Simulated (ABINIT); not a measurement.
# Run report: Zn, positron calculation (part 1 of 2)

System: Zn (2 atoms in the cell).
Method: Kohn-Sham DFT of a periodic cell, PBE, JTH PAW PBE v2.0, no spin polarisation (ABINIT 10.8.3).

The structure derives from an entry of the Crystallography Open Database.

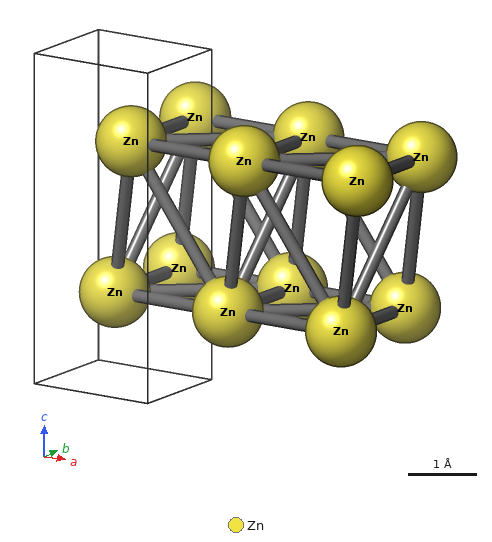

*The structure (ball-and-stick view of the cell of the calculation, repeated 3 × 2 × 1, seen slightly off an axis). An atom can appear more than once, as a periodic image.*

Near neighbours in the periodic cell (some may lie outside the picture): Zn has 12 Zn at 2.67 to 2.92 Å.

Input
```
# Datasets
ndtset 2

# Pseudopotentials
pp_dirpath "./"
pseudos "Zn.GGA_PBE-JTH.xml"

# Structure
acell 2.67 2.67 4.966 Angstrom
rprim
     1.0000000000     0.0000000000     0.0000000000
    -0.5000000000     0.8660254038     0.0000000000
     0.0000000000     0.0000000000     1.0000000000
ntypat 1
znucl 30
natom 2
typat 1 1
xred
            2/3            1/3            3/4
            1/3            2/3            1/4

# Plane-wave basis
ecut 16.0
pawecutdg 32.0

# Exchange and correlation
ixc 11

# SCF cycle
nstep 80

# Output
iomode 3
prteig 0
prtebands 0
prtwf 0

# Dataset 1: electrons
kptopt1 1
ngkpt1 8 8 4
nshiftk1 1
shiftk1 0.0 0.0 0.0
nband1 16
occopt1 7
tsmear1 0.00499791
tolvrs1 1.0e-10
prtden1 1

# Dataset 2: positron in the electrons' density
positron2 1
ixcpositron2 3
getden2 1
kptopt2 0
nkpt2 1
kpt2 0.0 0.0 0.0
nband2 1
occopt2 2
occ2 1.0
posocc2 1.0
toldfe2 1.0e-7
nline2 10
nnsclo2 2
optforces2 0
optstress2 0
prtden2 0
```

Hardware: 1 thread of Arm Neoverse V1, 112 GiB of memory available, shared host.

Run as:
```bash
abinit run.abi > log 2>&1
```

Output
```
.Version 10.8.3 of ABINIT
 DATASET    1 : space group P6_3/m m c (#194); Bravais hP (primitive hexag.)
================================================================================
 Values of the parameters that define the memory need for DATASET  1.
     intxc =       0    ionmov =       0      iscf =      17    lmnmax =      18
     lnmax =       6     mgfft =      36  mpssoang =       3    mqgrid =    3001
     natom =       2  nloc_mem =       2    nspden =       1   nspinor =       1
    nsppol =       1      nsym =      24    n1xccc =       1    ntypat =       1
    occopt =       7   xclevel =       2
       mpw =         649          nfft =       14400          nkpt =          30
 PAW method is used; the additional fine FFT grid is defined by:
   mgfftf=        48    nfftf =     34992
================================================================================
================================================================================

 DATASET    2 : space group P6_3/m m c (#194); Bravais hP (primitive hexag.)
================================================================================
 Values of the parameters that define the memory need for DATASET  2.
     intxc =       0    ionmov =       0      iscf =      17    lmnmax =      18
     lnmax =       6     mgfft =      36  mpssoang =       3    mqgrid =    3001
     natom =       2  nloc_mem =       2    nspden =       1   nspinor =       1
    nsppol =       1      nsym =      24    n1xccc =       1    ntypat =       1
    occopt =       2   xclevel =       2
       mpw =         330          nfft =       14400          nkpt =           1
 PAW method is used; the additional fine FFT grid is defined by:
   mgfftf=        48    nfftf =     34992
================================================================================
================================================================================

--------------------------------------------------------------------------------
------------- Echo of variables that govern the present computation ------------
--------------------------------------------------------------------------------
 -outvars: echo values of preprocessed input variables --------
            acell      5.0455687562E+00  5.0455687562E+00  9.3843799413E+00 Bohr
              amu      6.53900000E+01
             ecut      1.60000000E+01 Hartree
           getden1          0
           getden2          1
              ixc          11
      ixcpositron1          1
      ixcpositron2          3
           jdtset        1    2
           kptopt1          1
           kptopt2          0
         kptrlatt        8    0    0      0    8    0      0    0    4
          kptrlen1     3.75375198E+01
          kptrlen2     3.00000000E+01
            natom           2
            nband1         16
            nband2          1
           ndtset           2
            ngfft          20      20      36
          ngfftdg          27      27      48
             nkpt1         30
             nkpt2          1
            nline1          4
            nline2         10
           nnsclo1          0
           nnsclo2          2
            nstep          80
             nsym          24
           ntypat           1
           occopt1          7
           occopt2          2
        optforces1          2
        optforces2          0
        optstress1          1
        optstress2          0
        pawecutdg      3.20000000E+01 Hartree
         positron1          0
         positron2          1
           prtden1          1
           prtden2          0
        prtebands           0
           prteig           0
            prtwf           0
            rprim      1.0000000000E+00  0.0000000000E+00  0.0000000000E+00
                      -5.0000000000E-01  8.6602540380E-01  0.0000000000E+00
                       0.0000000000E+00  0.0000000000E+00  1.0000000000E+00
           shiftk1     0.00000000E+00  0.00000000E+00  0.00000000E+00
           shiftk2     5.00000000E-01  5.00000000E-01  5.00000000E-01
          spgroup         194
           toldfe1     0.00000000E+00 Hartree
           toldfe2     1.00000000E-07 Hartree
           tolvrs1     1.00000000E-10
           tolvrs2     0.00000000E+00
           tsmear1     4.99791000E-03 Hartree
           tsmear2     1.00000000E-02 Hartree
            typat      1  1
           useylm           1
           xangst      1.3350000000E+00  7.7076260938E-01  3.7245000000E+00
                      -1.7847906323E-18  1.5415252188E+00  1.2415000000E+00
            xcart      2.5227843781E+00  1.4565302398E+00  7.0382849559E+00
                      -3.3727654872E-18  2.9130604796E+00  2.3460949853E+00
             xred      6.6666666667E-01  3.3333333333E-01  7.5000000000E-01
                       3.3333333333E-01  6.6666666667E-01  2.5000000000E-01
            znucl       30.00000

================================================================================

 chkinp: Checking input parameters for consistency, jdtset=   1.

 chkinp: Checking input parameters for consistency, jdtset=   2.

================================================================================
== DATASET  1 ==================================================================

--- !DatasetInfo
iteration_state: {dtset: 1, }
dimensions: {natom: 2, nkpt: 30, mband: 16, nsppol: 1, nspinor: 1, nspden: 1, mpw: 649, }
cutoff_energies: {ecut:  16.0, pawecutdg:  32.0, }
electrons: {nelect:   2.40000000E+01, charge:   0.00000000E+00, occopt:   7.00000000E+00, tsmear:   4.99791000E-03, }
meta: {optdriver: 0, ionmov: 0, optcell: 0, iscf: 17, paral_kgb: 0, }
...

 Exchange-correlation functional for the present dataset will be:
  GGA: Perdew-Burke-Ernzerhof functional - ixc=11
  J.P.Perdew, K.Burke, M.Ernzerhof, PRL 77, 3865 (1996)

 Real(R)+Recip(G) space primitive vectors, cartesian coordinates (Bohr,Bohr^-1):
 R(1)=  5.0455688  0.0000000  0.0000000  G(1)=  0.1981937  0.1144272  0.0000000
 R(2)= -2.5227844  4.3695907  0.0000000  G(2)=  0.0000000  0.2288544  0.0000000
 R(3)=  0.0000000  0.0000000  9.3843799  G(3)=  0.0000000  0.0000000  0.1065601
 Unit cell volume ucvol=  2.0689809E+02 bohr^3
 Angles (23,13,12)=  9.00000000E+01  9.00000000E+01  1.20000000E+02 degrees

 Coarse grid specifications (used for wave-functions):

 getcut: wavevector=  0.0000  0.0000  0.0000  ngfft=  20  20  36
         ecut(hartree)=     16.000   => boxcut(ratio)=   2.13045

 Fine grid specifications (used for densities):

 getcut: wavevector=  0.0000  0.0000  0.0000  ngfft=  27  27  48
         ecut(hartree)=     32.000   => boxcut(ratio)=   2.00861

--- Pseudopotential description ------------------------------------------------
- pspini: atom type   1  psp file is ./Zn.GGA_PBE-JTH.xml
 Pseudopotential format is: paw10
 basis_size (lnmax)=  6 (lmn_size= 18), orbitals=   0   0   1   1   2   2
 Spheres core radius: rc_sph= 2.30769763
 Shapefunction is SIN type: shapef(r)=[sin(pi*r/rshp)/(pi*r/rshp)]**2
 Radius for shape functions =  1.80965103
 Compensation charge density is not taken into account in XC energy/potential

   3.95794469E+02                                ecore*ucvol(ha*bohr**3)
--------------------------------------------------------------------------------

================================================================================

--- !BeginCycle
iteration_state: {dtset: 1, }
solver: {iscf: 17, nstep: 80, nline: 4, wfoptalg: 10, }
tolerances: {tolvrs: 1.00E-10, }
...

     iter   Etot(hartree)      deltaE(h)  residm     nres2
 ETOT  1  -128.30426043219    -1.283E+02 5.324E+00 1.599E+00
 ETOT  2  -128.61966586967    -3.154E-01 1.934E-01 2.189E-01
 ETOT  3  -128.61969314801    -2.728E-05 1.715E-01 1.649E-01
 ETOT  4  -128.61868996653     1.003E-03 2.474E-02 4.931E-03
 ETOT  5  -128.61875037572    -6.041E-05 2.066E-02 1.254E-03
 ETOT  6  -128.61876151009    -1.113E-05 1.123E-02 2.098E-04
 ETOT  7  -128.61876258210    -1.072E-06 1.960E-02 1.998E-04
 ETOT  8  -128.61876167171     9.104E-07 1.605E-02 6.642E-06
 ETOT  9  -128.61876173700    -6.529E-08 2.758E-02 4.792E-06
 ETOT 10  -128.61876174129    -4.293E-09 4.759E-02 5.649E-06
 ETOT 11  -128.61876171558     2.571E-08 3.650E-02 1.338E-06
 ETOT 12  -128.61876170873     6.857E-09 1.195E-02 2.965E-07
 ETOT 13  -128.61876170679     1.941E-09 4.847E-03 6.332E-08
 ETOT 14  -128.61876170748    -6.954E-10 1.121E-03 7.655E-09
 ETOT 15  -128.61876170747     1.413E-11 4.245E-04 6.811E-10
 ETOT 16  -128.61876170748    -1.697E-11 3.863E-04 5.789E-10
 ETOT 17  -128.61876170749    -4.036E-12 1.308E-04 4.651E-10
 ETOT 18  -128.61876170748     5.826E-12 2.675E-04 3.383E-11

 At SCF step   18       nres2   =  3.38E-11 < tolvrs=  1.00E-10 =>converged.

 Cartesian components of stress tensor (hartree/bohr^3)
  sigma(1 1)=  8.69590698E-06  sigma(3 2)=  0.00000000E+00
  sigma(2 2)=  8.69590665E-06  sigma(3 1)=  0.00000000E+00
  sigma(3 3)=  1.24570087E-04  sigma(2 1)=  0.00000000E+00

--- !ResultsGS
iteration_state: {dtset: 1, }
comment   : Summary of ground state results
lattice_vectors:
- [  5.0455688,   0.0000000,   0.0000000, ]
- [ -2.5227844,   4.3695907,   0.0000000, ]
- [  0.0000000,   0.0000000,   9.3843799, ]
lattice_lengths: [   5.04557,    5.04557,    9.38438, ]
lattice_angles: [ 90.000,  90.000, 120.000, ] # degrees, (23, 13, 12)
lattice_volume:   2.0689809E+02
convergence: {deltae:  5.826E-12, res2:  3.383E-11, residm:  2.675E-04, diffor: null, }
etotal    :  -1.28618762E+02
entropy   :   0.00000000E+00
fermie    :   3.77949915E-01
cartesian_stress_tensor: # hartree/bohr^3
- [  8.69590698E-06,   0.00000000E+00,   0.00000000E+00, ]
- [  0.00000000E+00,   8.69590665E-06,   0.00000000E+00, ]
- [  0.00000000E+00,   0.00000000E+00,   1.24570087E-04, ]
pressure_GPa:  -1.3922E+00
xred      :
- [  6.6667E-01,   3.3333E-01,   7.5000E-01, Zn]
- [  3.3333E-01,   6.6667E-01,   2.5000E-01, Zn]
cartesian_forces: # hartree/bohr
- [  1.33416338E-29,  -2.31083876E-29,  -0.00000000E+00, ]
- [ -1.33416338E-29,   2.31083876E-29,  -0.00000000E+00, ]
force_length_stats: {min:   2.66832676E-29, max:   2.66832676E-29, mean:   2.66832676E-29, }
...

 Integrated electronic density in atomic spheres:
 ------------------------------------------------
 Atom  Sphere_radius  Integrated_density
    1        2.30770         10.75853102
    2        2.30770         10.75853102

================================================================================

 ----iterations are completed or convergence reached----

 Mean square residual over all n,k,spin=   97.437E-08; max=  26.750E-05
 reduced coordinates (array xred) for    2 atoms
       0.666666666667      0.333333333333      0.750000000000
       0.333333333333      0.666666666667      0.250000000000
 rms dE/dt=  1.0283E-28; max dE/dt=  2.0195E-28; dE/dt below (all hartree)
    1      -0.000000000000      0.000000000000      0.000000000000
    2       0.000000000000     -0.000000000000      0.000000000000

 cartesian coordinates (angstrom) at end:
    1      1.33500000000000     0.77076260938200     3.72450000000000
    2     -0.00000000000000     1.54152521876400     1.24150000000000

 cartesian forces (hartree/bohr) at end:
    1      0.00000000000000    -0.00000000000000    -0.00000000000000
    2     -0.00000000000000     0.00000000000000    -0.00000000000000
 frms,max,avg= 1.5405592E-29 2.3108388E-29   0.000E+00  0.000E+00  0.000E+00 h/b
```
